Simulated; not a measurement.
# Thermal expansion of LiCl

LiCl in the cubic space group Fm3̄m; a = 5.037 Å. Computed with PBE+D3(BJ) phonons from the program in the quasi-harmonic approximation.

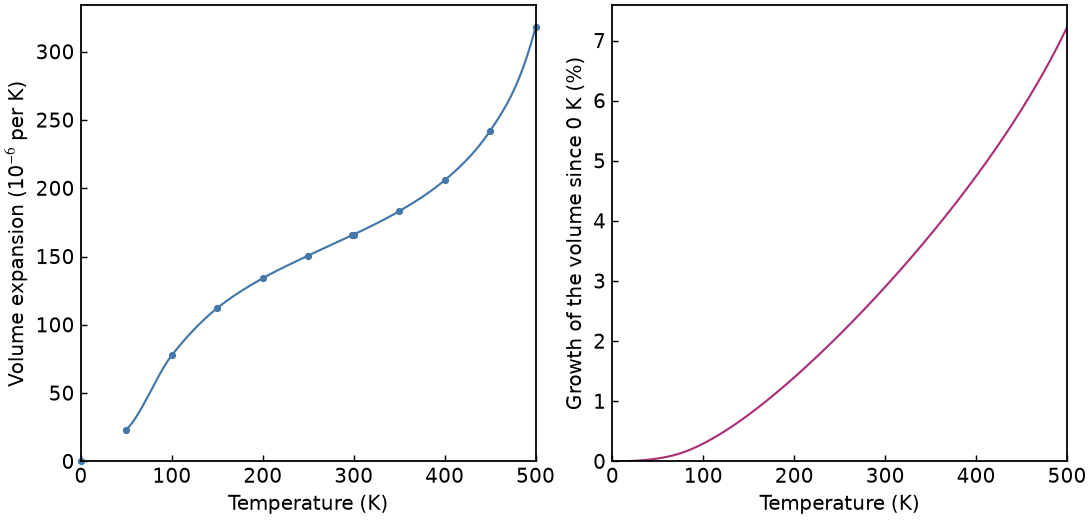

At 300 K the volume grows by 166.1 × 10⁻⁶ per kelvin, which is 55.4 × 10⁻⁶ for a length. From 0 to 500 K the volume grows by 7.22 % in all. The quasi-harmonic approximation behind this lets the phonons depend on the volume and on nothing else, which fails near melting.

The run (DFPT phonons and thermal expansion, PBE+D3(BJ), LiCl, 2 atoms, k-mesh 8×8×8, cutoff 487.2 eV, q-mesh 4×4×4) took 4.8 min on 4 threads of Intel Xeon Platinum 8488C (Sapphire Rapids), shared host.
